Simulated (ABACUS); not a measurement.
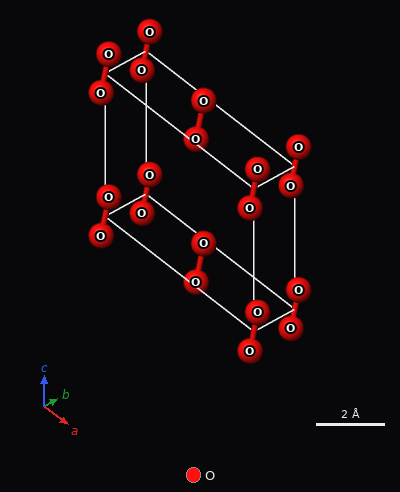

The input geometry (ball-and-stick view of the cell 2 times as large as that of the calculation, set on its symmetry axes, seen slightly off an axis). Near neighbours in the crystal (not all of them lie inside the picture): O has 1 O at 1.22 Å.

**Band-structure run of O (part 1 of 2)**

O (C2/m, 2 atoms in the cell), computed with Kohn-Sham DFT of a periodic cell, PBE, SPMS ONCV 1.0 PBE, no spin polarisation (ABACUS 3.10.1).

The structure derives from a Materials Project entry.

## Input
```
INPUT_PARAMETERS
suffix              O
calculation         scf
basis_type          lcao
pseudo_dir          ./
orbital_dir         ./
symmetry            1
dft_functional      pbe
ecutwfc             100
pseudo_rcut         10
nspin               1
nbands              8
ks_solver           genelpa
smearing_method     fd
smearing_sigma      0.00367493
scf_thr             1e-07
scf_nmax            100
mixing_type         broyden
mixing_beta         0.7
cal_force           1
cal_stress          1
out_mul             1
out_chg             1
```

## File STRU
```
ATOMIC_SPECIES
O 15.9990 08_O_6_1.2_1.4_pbe_n_v1.0.upf

NUMERICAL_ORBITAL
O_confined-atom_6au_1s1p.orb

LATTICE_CONSTANT
1.8897261246

LATTICE_VECTORS
2.8514028533 -1.6624159400 0.0000000000
2.8514028533 1.6624159400 0.0000000000
-2.3944914034 0.0000000000 3.6470501824

ATOMIC_POSITIONS
Cartesian

O
0.0
2
3.5356767097 0.0000000000 3.0796639244 1 1 1
-0.2273624065 0.0000000000 0.5673862580 1 1 1
```

## File KPT
```
K_POINTS
0
Gamma
9 9 6 0 0 0
```

Machine: 4 threads of AMD EPYC (Zen 4), 16 GiB of memory available, shared host.

Run as:
```bash
OMP_NUM_THREADS=1 mpirun -np 4 abacus > log
```

## What the program printed
```
ABACUS v3.10.1

               Atomic-orbital Based Ab-initio Computation at UStc

 ------------------------------------------------------------------------------------

 READING GENERAL INFORMATION
                           global_out_dir = OUT.O/
                           global_in_card = INPUT
                               pseudo_dir = ./
                              orbital_dir = ./
                                    DSIZE = 4
                                    GSIZE = 1

 READING UNITCELL INFORMATION
                                    ntype = 1
                  lattice constant (Bohr) = 1.88973
              lattice constant (Angstrom) = 1

 READING ATOM TYPE 1
                               atom label = O
                      L=0, number of zeta = 1
                      L=1, number of zeta = 1
             number of atom for this type = 2

                        TOTAL ATOM NUMBER = 2
CARTESIAN COORDINATES ( UNIT =       1.889726124600 Bohr ).
    atom                   x                   y                   z     mag                  vx                  vy                  vz
tauc_O1            3.5356767097        0.0000000000        3.0796639244  0.0000        0.0000000000        0.0000000000        0.0000000000
tauc_O2           -0.2273624065        0.0000000000        0.5673862580  0.0000        0.0000000000        0.0000000000        0.0000000000

                          Volume (Bohr^3) = 233.328
                             Volume (A^3) = 34.5756

 Lattice vectors: (Cartesian coordinate: in unit of a_0)
              +2.8514            -1.66242                  +0
              +2.8514            +1.66242                  +0
             -2.39449                  +0            +3.64705
 Reciprocal vectors: (Cartesian coordinate: in unit of 2 pi/a_0)
            +0.175352           -0.300767           +0.115129
            +0.175352           +0.300767           +0.115129
                   -0                  -0           +0.274194
 The esolver type has been set to : ksdft_lcao

                PAO radial cut off (Bohr) = 10

 Read in pseudopotential file is 08_O_6_1.2_1.4_pbe_n_v1.0.upf
                     pseudopotential type = NC
          exchange-correlation functional = PBE
                 nonlocal core correction = 1
                        valence electrons = 6
                                     lmax = 2
                           number of zeta = 2
                     number of projectors = 5
                           L of projector = 0
                           L of projector = 0
                           L of projector = 1
                           L of projector = 1
                           L of projector = 2
     initial pseudo atomic orbital number = 8

 SETUP THE ELECTRONS NUMBER
             electron number of element O = 6
       total electron number of element O = 12
            AUTOSET number of electrons:  = 12
                           occupied bands = 6
                                   NLOCAL = 8
                                   NBANDS = 8
                                   NBANDS = 8
                                   NLOCAL = 8

 SETUP THE PLANE WAVE BASIS
 energy cutoff for charge/potential (unit:Ry) = 400
            fft grid for charge/potential = [ 40, 40, 54 ]
                        fft grid division = [ 5, 5, 2 ]
        big fft grid for charge/potential = [ 8, 8, 27 ]
                                     nbxx = 448
                                     nrxx = 22400

 SETUP PLANE WAVES FOR CHARGE/POTENTIAL
                    number of plane waves = 31523
                         number of sticks = 1069

 PARALLEL PW FOR CHARGE/POTENTIAL
     PROC   COLUMNS(POT)             PW
        1            267           7880
        2            267           7880
        3            267           7880
        4            268           7883
 --------------- sum -------------------
        4           1069          31523
                            number of |g| = 5539
                                  max |g| = 36.1816
                                  min |g| = 0.134464

----------- Double Check Mixing Parameters Begin ------------
mixing_type: broyden
mixing_beta: 0.7
mixing_gg0: 1
mixing_gg0_min: 0.1
mixing_ndim: 8
----------- Double Check Mixing Parameters End ------------

 LATTICE VECTORS: (CARTESIAN COORDINATE: IN UNIT OF A0)
              +2.8514            -1.66242                  +0
              +2.8514            +1.66242                  +0
             -2.39449                  +0            +3.64705
                       right hand lattice = 1
                                   NORM_A = 3.30062
                                   NORM_B = 3.30062
                                   NORM_C = 4.36286
                           ALPHA (DEGREE) = 118.303
                           BETA  (DEGREE) = 118.303
                           GAMMA (DEGREE) = 60.4858

 The lattice vectors have been changed (STRU_SIMPLE.cif)

(for optimal symmetric configuration:)
                             BRAVAIS TYPE = 13
                     BRAVAIS LATTICE NAME = 13. Monoclinic A (base-center)
                                    ibrav = 13
                                    IBRAV = 13
                                  BRAVAIS = BASE CENTERED MONOLINIC CELL
                       LATTICE CONSTANT A = 5.70281
                                B/A RATIO = 0.583017
                                C/A RATIO = 1.70463
                                COS(BETA) = -0.926958
Original cell was already a primitive cell.
                        ROTATION MATRICES = 4
              PURE POINT GROUP OPERATIONS = 4
                   SPACE GROUP OPERATIONS = 4
                                       C2 = 1
                                       C3 = 0
                                       C4 = 0
                                       C6 = 0
                                       S1 = 1
                                       S3 = 0
                                       S4 = 0
                                       S6 = 0
                              POINT GROUP = C_2h
                                       C2 = 1
                                       C3 = 0
                                       C4 = 0
                                       C6 = 0
                                       S1 = 1
                                       S3 = 0
                                       S4 = 0
                                       S6 = 0
               POINT GROUP IN SPACE GROUP = C_2h

 SETUP K-POINTS
                                    nspin = 1
                   Input type of k points = Monkhorst-Pack(Gamma)
                                   nkstot = 486
                       right hand lattice = 1
(for reciprocal lattice: )
                             BRAVAIS TYPE = 13
                     BRAVAIS LATTICE NAME = 13. Monoclinic A (base-center)
                                    ibrav = 13
                       right hand lattice = 1
(for k-lattice: )
                             BRAVAIS TYPE = 13
                     BRAVAIS LATTICE NAME = 13. Monoclinic A (base-center)
                                    ibrav = 13
                       right hand lattice = 1
                        ROTATION MATRICES = 4
                               nkstot_ibz = 140
K-POINTS REDUCTION ACCORDING TO SYMMETRY
     IBZ    DIRECT_X    DIRECT_Y    DIRECT_Z  WEIGHT  ibz2bz
       1  0.00000000  0.00000000  0.00000000  0.0021       0
       2  0.11111111  0.00000000  0.00000000  0.0082       1
       3  0.22222222  0.00000000  0.00000000  0.0082       2
       4  0.33333333  0.00000000  0.00000000  0.0082       3
       5  0.44444444  0.00000000  0.00000000  0.0082       4
       6  0.11111111  0.11111111  0.00000000  0.0041      10
       7  0.22222222  0.11111111  0.00000000  0.0082      11
       8  0.33333333  0.11111111  0.00000000  0.0082      12
       9  0.44444444  0.11111111  0.00000000  0.0082      13
      10 -0.11111111  0.44444444  0.00000000  0.0082      14
      11 -0.11111111  0.33333333  0.00000000  0.0082      15
      12 -0.11111111  0.22222222  0.00000000  0.0082      16
      13 -0.11111111  0.11111111  0.00000000  0.0041      17
      14  0.22222222  0.22222222  0.00000000  0.0041      20
      15  0.33333333  0.22222222  0.00000000  0.0082      21
      16  0.44444444  0.22222222  0.00000000  0.0082      22
      17 -0.22222222  0.44444444  0.00000000  0.0082      23
      18 -0.22222222  0.33333333  0.00000000  0.0082      24
      19 -0.22222222  0.22222222  0.00000000  0.0041      25
      20  0.33333333  0.33333333  0.00000000  0.0041      30
      21  0.44444444  0.33333333  0.00000000  0.0082      31
      22 -0.33333333  0.44444444  0.00000000  0.0082      32
      23 -0.33333333  0.33333333  0.00000000  0.0041      33
      24  0.44444444  0.44444444  0.00000000  0.0041      40
      25 -0.44444444  0.44444444  0.00000000  0.0041      41
      26  0.00000000  0.00000000  0.16666667  0.0041      81
      27  0.11111111  0.00000000  0.16666667  0.0082      82
      28  0.22222222  0.00000000  0.16666667  0.0082      83
      29  0.33333333  0.00000000  0.16666667  0.0082      84
      30  0.44444444  0.00000000  0.16666667  0.0082      85
[... 110 further k points ...]

                               nkstot now = 140
[... K-POINTS DIRECT COORDINATES: 140 rows ...]

           k-point number in this process = 140
       minimum distributed K point number = 140
[... stars of the k points ...]

[... K-POINTS CARTESIAN COORDINATES: 140 rows ...]

[... K-POINTS DIRECT COORDINATES: 140 rows ...]

 SETUP PLANE WAVES FOR WAVE FUNCTIONS
     energy cutoff for wavefunc (unit:Ry) = 100
              fft grid for wave functions = [ 40, 40, 54 ]
                    number of plane waves = 5241
                         number of sticks = 313

 PARALLEL PW FOR WAVE FUNCTIONS
     PROC   COLUMNS(POT)             PW
        1             78           1309
        2             78           1309
        3             78           1309
        4             79           1314
 --------------- sum -------------------
        4            313           5241

 SET NONLOCAL PSEUDOPOTENTIAL PROJECTORS
 max number of nonlocal projetors among all species is 5

 -------------------------------------------
 SELF-CONSISTENT
 -------------------------------------------

 SETUP SEARCHING RADIUS FOR PROGRAM TO SEARCH ADJACENT ATOMS
                  longest orb rcut (Bohr) = 6
   longest nonlocal projector rcut (Bohr) = 1.46
                     search radius (Bohr) = 14.9
              searching radius is (Bohr)) = 14.9
         searching radius unit is (Bohr)) = 1.89
                         PeriodicBoundary = 1
                        Radius(unit:lat0) = 7.9
                                   glayer = [ 4, 4, 4 ]
                             glayer_minus = [ 3, 3, 3 ]

Find the coordinate range of the input atom(unit:lat0).
                                  min_tau = [ -24.5, -9.97, -10.4 ]
                                  max_tau = [ 27.8, 9.97, 14 ]
                                BoxNumber = [ 7, 7, 7 ]

 SETUP EXTENDED REAL SPACE GRID FOR GRID INTEGRATION
                          real space grid = [ 40, 40, 54 ]
                 big cell numbers in grid = [ 8, 8, 27 ]
             meshcell numbers in big cell = [ 5, 5, 2 ]
                        extended fft grid = [ 10, 10, 24 ]
                dimension of extened grid = [ 29, 29, 76 ]
                            UnitCellTotal = 75
              Atom number in sub-FFT-grid = 2
    Local orbitals number in sub-FFT-grid = 8
                                ParaV.nnr = 632
                                 init_chg = atomic

 LCAO ALGORITHM --------------- ION=   1  ELEC=   1--------------------------------

 Density error is 0.085564602019
----------------------------------------------------------
     Energy           Rydberg                 eV
----------------------------------------------------------
 E_KohnSham     -65.4705102877       -890.7719908807
 E_Harris       -66.7540276759       -908.2351408414
 E_Fermi        -0.0590530766        -0.8034583262
----------------------------------------------------------

 LCAO ALGORITHM --------------- ION=   1  ELEC=   2--------------------------------

 Density error is 0.0237286128098
```
